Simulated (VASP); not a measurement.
# LaB6: cell size against the level of theory, part 3 of 3

Which functional gives the lattice of LaB6 as experiment finds it, and is a dearer one worth its cost? The start is a cell from a database of measured crystal structures.

VASP 6.6.1, plane waves and PAW; the level of theory is named at each step.

So far. Step 4 (Relaxation with PBE): It ends at 10.24 Å³/atom, -0.2 % from the start, with 0.03 GPa left. The conventional cell has a = 4.154 Å. Step 5 (Relaxation with r2SCAN): It ends at 10.22 Å³/atom, -0.4 % from the start, with 0.08 GPa left. The conventional cell has a = 4.152 Å.

**6. Relaxation with PBE + D3(BJ)**

This step: PBE with D3(BJ); plane waves and PAW (La, B) (VASP 6.6.1).

A dispersion term adds the long-range attraction that semilocal functionals lack. D3 with Becke-Johnson damping keeps a finite attraction at short range.

INCAR

```
SYSTEM = LaB6
PREC = Accurate
ENCUT = 520
EDIFF = 1E-06
NELM = 100
ISMEAR = -1
SIGMA = 0.05
LREAL = .FALSE.
ALGO = Normal
GGA = PE
IVDW = 12
NBANDS = 21
LASPH = .TRUE.
LORBIT = 11
LWAVE = .FALSE.
LCHARG = .FALSE.
KPAR = 8
IBRION = 2
NSW = 60
ISIF = 3
EDIFFG = -0.01
```

POSCAR

```
LaB6
1.0
    4.1570000000      0.0000000000      0.0000000000
    0.0000000000      4.1570000000      0.0000000000
    0.0000000000      0.0000000000      4.1570000000
La B
1 6
Direct
    0.0000000000      0.0000000000      0.0000000000
    0.1975000000      0.5000000000      0.5000000000
    0.5000000000      0.1975000000      0.5000000000
    0.8025000000      0.5000000000      0.5000000000
    0.5000000000      0.8025000000      0.5000000000
    0.5000000000      0.5000000000      0.1975000000
    0.5000000000      0.5000000000      0.8025000000
```

KPOINTS

```
Automatic mesh
0
Gamma
6 6 6
0 0 0
```

Potentials, in the order of the species: La and B (PBE family, release 64).

On the command line:

```bash
mpirun -np 8 vasp_std
```

Output:

```text
[... set-up lines as in an earlier step ...]
 entering main loop
       N       E                     dE             d eps       ncg     rms          rms(c)
[... 15 cycles as in an earlier step ...]
   1 F= -.50833351E+02 E0= -.50829109E+02  d E =-.508334E+02
[...]
2 F= -.50767943E+02 E0= -.50762474E+02  d E =0.654073E-01
[...]
3 F= -.50870007E+02 E0= -.50865333E+02  d E =-.366566E-01
[...]
4 F= -.50872142E+02 E0= -.50867802E+02  d E =-.213452E-02
[...]
5 F= -.50873645E+02 E0= -.50869176E+02  d E =-.363733E-02
[...]
6 F= -.50873643E+02 E0= -.50869171E+02  d E =-.363604E-02
[...]
reached required accuracy - stopping structural energy minimisation
```

Run time: 39 s. Hardware: 8 MPI ranks of Intel Xeon Platinum 8488C (Sapphire Rapids), shared host; peak memory 1.9 GiB.

Parts of OUTCAR (step 6):

```text
 Edisp (eV)   -1.84824

 Edisp (eV)   -1.84795

  Total      -0.02920    -0.02920    -0.02920     0.00000     0.00000    -0.00000
  in kB      -0.66751    -0.66751    -0.66751     0.00000     0.00000    -0.00000
  external pressure =       -0.67 kB  Pullay stress =        0.00 kB

 POSITION                                       TOTAL-FORCE (eV/Angst)
 -----------------------------------------------------------------------------------
      0.00000      0.00000      0.00000        -0.000000      0.000000      0.000000
      0.82198      2.06154      2.06154         0.006992      0.000000      0.000000
      2.06154      0.82198      2.06154        -0.000000      0.006992     -0.000000
      3.30111      2.06154      2.06154        -0.006992     -0.000000     -0.000000
      2.06154      3.30111      2.06154        -0.000000     -0.006992      0.000000
      2.06154      2.06154      0.82198        -0.000000     -0.000000      0.006992
      2.06154      2.06154      3.30111        -0.000000      0.000000     -0.006992
 -----------------------------------------------------------------------------------
    total drift:                                0.000000      0.000000     -0.000000

  FREE ENERGIE OF THE ION-ELECTRON SYSTEM (eV)
  ---------------------------------------------------
  free  energy   TOTEN  =       -50.8736433574 eV

  energy  without entropy=      -50.8646976835  energy(sigma->0) =      -50.86917052

[... 2 parts as in an earlier step ...]

[... 2 further parts left out ...]
[key lines of the parts left out:]
E-fermi :   8.8101
```

Dispersion corrections of this kind ignore metallic screening and tend to overbind metals.

It ends at 10.01 Å³/atom, -2.4 % from the start, with -0.07 GPa left. The conventional cell has a = 4.123 Å. Against plain PBE, the dispersion term moves a by -0.7 %.

**7. Relaxation with r2SCAN + rVV10**

This step: r2SCAN with rVV10; plane waves and PAW (La, B) (VASP 6.6.1).

LUSE_VDW switches on a nonlocal correlation term for dispersion.

INCAR: that of step 6 with these lines changed.

```diff
@@ -9,6 +9,9 @@
 ALGO = Normal
-GGA = PE
-IVDW = 12
+METAGGA = R2SCAN
+LUSE_VDW = .TRUE.
+IVDW_NL = 2
+BPARAM = 11.95
+CPARAM = 0.0093
+LASPH = .TRUE.
 NBANDS = 21
-LASPH = .TRUE.
 LORBIT = 11
```

POSCAR is that of step 6.

KPOINTS is that of step 6.

On the command line:

```bash
mpirun -np 8 vasp_std
```

Output:

```text
[banner, memory and clock lines left out]
running    8 mpi-ranks, on    1 nodes
[...]
[... a notice as in an earlier step ...]

|                                                                             |
|               ----> ADVICE to this user running VASP <----                  |
|                                                                             |
|     You have switched on vdW-DFT.                                           |
|     This routine was written and supplied by Jiri Klimes. We recommend      |
|     that you carefully read and cite the following publications:            |
|       J. Klimes, D.R. Bowler, A. Michelides                                 |
|          J. Phys.: Cond Matt. 22 022201 (2010)                              |
|       J. Klimes, D.R. Bowler, A. Michelides                                 |
|          Phys. Rev. B. 83, 195131 (2011)                                    |
|     and references therein.                                                 |
[...]
Total rVV10 correction in eV:      0.2996110    30.3007360
Total rVV10 correction in eV:      0.2996110    30.3007360
Total rVV10 correction in eV:      0.2996110    30.3007360
Total rVV10 correction in eV:      0.2996115    30.3007362
Total rVV10 correction in eV:      0.2996115    30.3007362
Total rVV10 correction in eV:      0.2996115    30.3007362
Total rVV10 correction in eV:      0.2996115    30.3007362
Total rVV10 correction in eV:      0.2996115    30.3007362
Total rVV10 correction in eV:      0.2996115    30.3007362
Total rVV10 correction in eV:      0.2996115    30.3007362
Total rVV10 correction in eV:      0.2996115    30.3007362
   1 F= -.77893639E+02 E0= -.77889539E+02  d E =-.778936E+02
[... from here on, the cycles between the ionic steps are left out ...]
   2 F= -.77824398E+02 E0= -.77818834E+02  d E =0.692412E-01
   3 F= -.77913377E+02 E0= -.77908841E+02  d E =-.197379E-01
   4 F= -.77913376E+02 E0= -.77908830E+02  d E =-.197366E-01
   5 F= -.77913507E+02 E0= -.77909000E+02  d E =-.131360E-03
   6 F= -.77913533E+02 E0= -.77909015E+02  d E =-.157373E-03
   7 F= -.77913533E+02 E0= -.77909014E+02  d E =-.157503E-03
   8 F= -.77913524E+02 E0= -.77909028E+02  d E =0.932029E-05
   9 F= -.77913541E+02 E0= -.77909031E+02  d E =-.743143E-05
[...]
reached required accuracy - stopping structural energy minimisation
```

The job ended after 4.7 min (8 MPI ranks; peak memory 2.9 GiB; 36 min of CPU time).

Parts of OUTCAR (step 7):

```text
  Total       -0.0009614     -0.0009614     -0.0009614     -0.0000000     -0.0000000     -0.0000000
  in kB       -0.0215886     -0.0215886     -0.0215886     -0.0000000     -0.0000000     -0.0000000
  external PRESSURE =      -0.0215886 kB  Pullay stress =       0.0000000 kB

 POSITION                                       TOTAL-FORCE (eV/Angst)
 -----------------------------------------------------------------------------------
      0.00000      0.00000      0.00000         0.000000      0.000000      0.000000
      0.82843      2.07378      2.07378        -0.000166     -0.000000      0.000000
      2.07378      0.82843      2.07378         0.000000     -0.000166      0.000000
      3.31913      2.07378      2.07378         0.000166      0.000000     -0.000000
      2.07378      3.31913      2.07378        -0.000000      0.000166     -0.000000
      2.07378      2.07378      0.82843        -0.000000     -0.000000     -0.000166
      2.07378      2.07378      3.31913         0.000000      0.000000      0.000166
 -----------------------------------------------------------------------------------
    total drift:                                0.000000     -0.000000      0.000000

  FREE ENERGIE OF THE ION-ELECTRON SYSTEM (eV)
  ---------------------------------------------------
  free  energy   TOTEN  =       -77.9135406525 eV

  energy  without entropy=      -77.9045211926  energy(sigma->0) =      -77.90903092

[... 2 parts as in an earlier step ...]

[... 2 further parts left out ...]
[key lines of the parts left out:]
E-fermi :   8.8349
```

It ends at 10.19 Å³/atom, -0.7 % from the start, with 0.00 GPa left. The conventional cell has a = 4.148 Å. Against plain r2SCAN, the dispersion term moves a by -0.1 %.

**8. Relaxation with vdW-DF-cx**

This step: vdW-DF-cx; plane waves and PAW (La, B) (VASP 6.6.1).

vdW-DF-cx takes its exchange from the same plasmon model as its correlation.

INCAR: that of step 7 with these lines changed.

```diff
@@ -9,7 +9,5 @@
 ALGO = Normal
-METAGGA = R2SCAN
+GGA = CX
+AGGAC = 0
 LUSE_VDW = .TRUE.
-IVDW_NL = 2
-BPARAM = 11.95
-CPARAM = 0.0093
 LASPH = .TRUE.
```

POSCAR is that of step 7.

KPOINTS is that of step 7.

On the command line:

```bash
mpirun -np 8 vasp_std
```

Output:

```text
[banner, memory and clock lines left out]
running    8 mpi-ranks, on    1 nodes
[...]
[... a notice as in an earlier step ...]

 [... a notice as in an earlier step ...]

 [... a notice as in an earlier step ...]

 LDA part: xc-table for (Slater+PW92), standard interpolation
 POSCAR, INCAR and KPOINTS ok, starting setup
[...]
entering main loop
       N       E                     dE             d eps       ncg     rms          rms(c)
DAV:   1     0.212562819311E+03    0.21256E+03   -0.11378E+04   880   0.175E+03
DAV:   2    -0.666154060411E+01   -0.21922E+03   -0.19756E+03   973   0.295E+02
DAV:   3    -0.457832942823E+02   -0.39122E+02   -0.34678E+02  1252   0.137E+02
DAV:   4    -0.474025177394E+02   -0.16192E+01   -0.16042E+01  1523   0.307E+01
[...]
DAV:  13    -0.436690517753E+02    0.94377E-04   -0.59680E-04  1608   0.215E-01    0.452E-03
DAV:  14    -0.436690540773E+02   -0.23020E-05   -0.26419E-05  1172   0.312E-02    0.253E-03
DAV:  15    -0.436690540736E+02    0.36825E-08   -0.27107E-06  1039   0.131E-02
   1 F= -.43669054E+02 E0= -.43664851E+02  d E =-.436691E+02
[... from here on, the cycles between the ionic steps are left out ...]
   2 F= -.43632856E+02 E0= -.43627565E+02  d E =0.361982E-01
   3 F= -.43680580E+02 E0= -.43676038E+02  d E =-.115255E-01
   4 F= -.43680578E+02 E0= -.43676029E+02  d E =-.115237E-01
   5 F= -.43680870E+02 E0= -.43676393E+02  d E =-.292329E-03
   6 F= -.43680942E+02 E0= -.43676442E+02  d E =-.364050E-03
[...]
reached required accuracy - stopping structural energy minimisation
```

The job ended after 2.6 min (8 MPI ranks; peak memory 3.3 GiB).

Parts of OUTCAR (step 8):

```text
  Total        0.0117967      0.0117967      0.0117967      0.0000000      0.0000000     -0.0000000
  in kB        0.2652673      0.2652673      0.2652673      0.0000000      0.0000000     -0.0000000
  external PRESSURE =       0.2652673 kB  Pullay stress =       0.0000000 kB

 POSITION                                       TOTAL-FORCE (eV/Angst)
 -----------------------------------------------------------------------------------
      4.14569     -0.00000      4.14569        -0.000000     -0.000000      0.000000
      0.82544      2.07284      2.07284        -0.008142      0.000000      0.000000
      2.07284      0.82544      2.07284        -0.000000     -0.008142      0.000000
      3.32024      2.07284      2.07284         0.008142     -0.000000      0.000000
      2.07284      3.32024      2.07284        -0.000000      0.008142      0.000000
      2.07284      2.07284      0.82544        -0.000000      0.000000     -0.008142
      2.07284      2.07284      3.32024        -0.000000     -0.000000      0.008142
 -----------------------------------------------------------------------------------
    total drift:                                0.000000      0.000000      0.000000

  FREE ENERGIE OF THE ION-ELECTRON SYSTEM (eV)
  ---------------------------------------------------
  free  energy   TOTEN  =       -43.6809418015 eV

  energy  without entropy=      -43.6719421245  energy(sigma->0) =      -43.67644196

[... 2 parts as in an earlier step ...]

[... 2 further parts left out ...]
[key lines of the parts left out:]
E-fermi :   8.6085
```

It ends at 10.18 Å³/atom, -0.8 % from the start, with 0.03 GPa left. The conventional cell has a = 4.146 Å.

**9. Relaxation with PBE + TS**

This step: PBE with TS; plane waves and PAW (La, B) (VASP 6.6.1).

The Tkatchenko-Scheffler scheme scales free-atom polarisabilities by Hirshfeld volumes.

INCAR: that of step 8 with these lines changed.

```diff
@@ -9,7 +9,6 @@
 ALGO = Normal
-GGA = CX
-AGGAC = 0
-LUSE_VDW = .TRUE.
+GGA = PE
+IVDW = 20
+NBANDS = 21
 LASPH = .TRUE.
-NBANDS = 21
 LORBIT = 11
```

POSCAR is that of step 8.

KPOINTS is that of step 8.

On the command line:

```bash
mpirun -np 8 vasp_std
```

Output:

```text
[banner, memory and clock lines left out]
running    8 mpi-ranks, on    1 nodes
[...]
|                                                                             |
|           W    W    AA    RRRRR   N    N  II  N    N   GGGG   !!!           |
|           W    W   A  A   R    R  NN   N  II  NN   N  G    G  !!!           |
|           W    W  A    A  R    R  N N  N  II  N N  N  G       !!!           |
|           W WW W  AAAAAA  RRRRR   N  N N  II  N  N N  G  GGG   !            |
|           WW  WW  A    A  R   R   N   NN  II  N   NN  G    G                |
|           W    W  A    A  R    R  N    N  II  N    N   GGGG   !!!           |
|                                                                             |
|     For optimal performance we recommend to set                             |
|       NCORE = 2 up to number-of-cores-per-socket                            |
|     NCORE specifies how many cores store one orbital (NPAR=cpu/NCORE).      |
|     This setting can greatly improve the performance of VASP for DFT.       |
|     The default, NCORE=1 might be grossly inefficient on modern             |
|     multi-core architectures or massively parallel machines. Do your        |
|     Unfortunately you need to use the default for GW and RPA                |
|     calculations (for HF NCORE is supported but not extensively tested      |
|     yet).                                                                   |
|                                                                             |

|                                                                             |
|     EEEEEEE  RRRRRR   RRRRRR   OOOOOOO  RRRRRR      ###     ###     ###     |
|     E        R     R  R     R  O     O  R     R     ###     ###     ###     |
|     E        R     R  R     R  O     O  R     R     ###     ###     ###     |
|     EEEEE    RRRRRR   RRRRRR   O     O  RRRRRR       #       #       #      |
|     E        R   R    R   R    O     O  R   R                               |
|     E        R    R   R    R   O     O  R    R      ###     ###     ###     |
|     EEEEEEE  R     R  R     R  OOOOOOO  R     R     ###     ###     ###     |
|                                                                             |
|     Error: missing parameters C6 for the following elements: La.            |
|     Use flag VDW_C6 or VDW_C6au to define C6 for each atomic type in        |
|     POSCAR!                                                                 |
|                                                                             |
|       ---->  I REFUSE TO CONTINUE WITH THIS SICK JOB ... BYE!!! <----       |
|                                                                             |

1
1
1
1
1
1
1
1
```

Wall time 9.2 s (8 MPI ranks).

The input was rejected at the start.

VASP's message: “Error: missing parameters C6 for the following elements: La. Use flag VDW_C6 or VDW_C6au to define C6 for each atomic type in”. No number of this run is used.

**10. The cells as a table**

This step: relaxed cells at several levels; plane waves and PAW (VASP 6.6.1).

This step runs nothing: it gathers the runs above.

Lengths are those of the conventional cell; cost is the wall time of each run, as given at its step, times its ranks, without the set-up around it. Results by level, by row:

```tsv
level	volume (Å³/atom)	change from the start (%)	a (Å)	cost (core minutes)
LDA	9.87	-3.8	4.103	3.47
PBEsol	10.07	-1.9	4.131	4.27
PBE	10.24	-0.2	4.154	2.53
r2SCAN	10.22	-0.4	4.152	6.67
PBE + D3(BJ)	10.01	-2.4	4.123	5.2
r2SCAN + rVV10	10.19	-0.7	4.148	37.9
vdW-DF-cx	10.18	-0.8	4.146	20.9
```

**11. Summary of results**

```
volume, LDA            : 9.870 Å³/atom
volume, PBEsol         : 10.07 Å³/atom
volume, PBE            : 10.24 Å³/atom
volume, r2SCAN         : 10.22 Å³/atom
volume, PBE + D3(BJ)   : 10.01 Å³/atom
volume, r2SCAN + rVV10 : 10.19 Å³/atom
volume, vdW-DF-cx      : 10.18 Å³/atom
```

**Reading.** For LaB6 the levels give volumes between 9.870 Å³/atom (LDA) and 10.24 Å³/atom (PBE), a spread of 3.7 %, while the cost of the finished runs spans a factor of 15. Within 1 % of experiment on every length: PBEsol, PBE, r2SCAN, PBE + D3(BJ), r2SCAN + rVV10 and vdW-DF-cx. The nearest, PBE, is among the cheap ones. Thermal and zero-point expansion, often some tenths of a per cent in length, bear on this order: with the measured lengths lowered by an assumed 0.4 % the nearest becomes vdW-DF-cx. The costs hold the number of ionic steps as well as the price of the functional. Adding D3(BJ) to PBE changes the volume by -2.2 % (a by -0.7 %). Adding rVV10 to r2SCAN changes the volume by -0.3 % (a by -0.1 %). Pairwise corrections of the D and TS kind ignore the screening in a metal, so they may overbind here. Within 0.02 Å all end in space group Pm-3m; the runs can't lower the symmetry of the start. Not obtained: PBE + TS, because the run was refused. Each is a single relaxation on the plane waves of the start cell, so larger changes of volume carry a basis-set error that was not tested here.

Computed beside measured:

| quantity | measured | LDA | PBEsol | PBE | r2SCAN | PBE + D3(BJ) | r2SCAN + rVV10 | vdW-DF-cx |
| --- | --- | --- | --- | --- | --- | --- | --- | --- |
| lattice constant a (Å) | 4.157 | 4.103 (-1.3 %) | 4.131 (-0.6 %) | 4.154 (-0.1 %) | 4.152 (-0.1 %) | 4.123 (-0.8 %) | 4.148 (-0.2 %) | 4.146 (-0.3 %) |

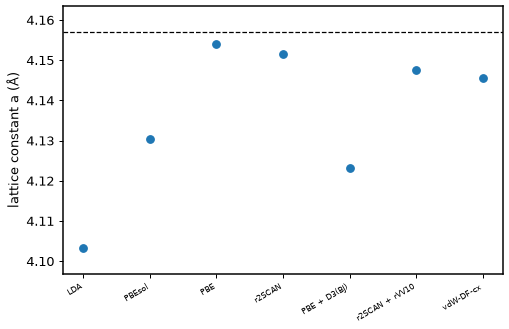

The lattice constant a by level; the dashed line is the measured value.

Measured values from arxiv:2008.00057 (2020).

Verdict: For the lattice constant a, of the levels listed nearest comes PBE (-0.1 %, good agreement) and farthest LDA (-1.3 %, fair agreement). The grades are ours: good and fair within 0.7 and 1.5 % for the lattice constant a. For lattice constants the calculation has a static lattice, without zero-point motion or thermal expansion (measured at up to 300 K).

[Lines on the potential files, build, host, timing and source positions are cut from VASP's logs without a mark.]

[Logs are printed without paths, hosts, clocks, repeated set-up lines and the standing remarks that a program may print on its own settings, such as how far it seeks lower states.]

[Hosts, paths, dates, database ids (printed as entryN), source tags and the programs' standing remarks are cut or masked in the printed files.]

[A measured line is paired with the nearest computed mode of its activity, which favours agreement.]

[In band tables of VASP the shares of atoms and orbitals are scaled to a sum of 1 inside the atoms' spheres.]
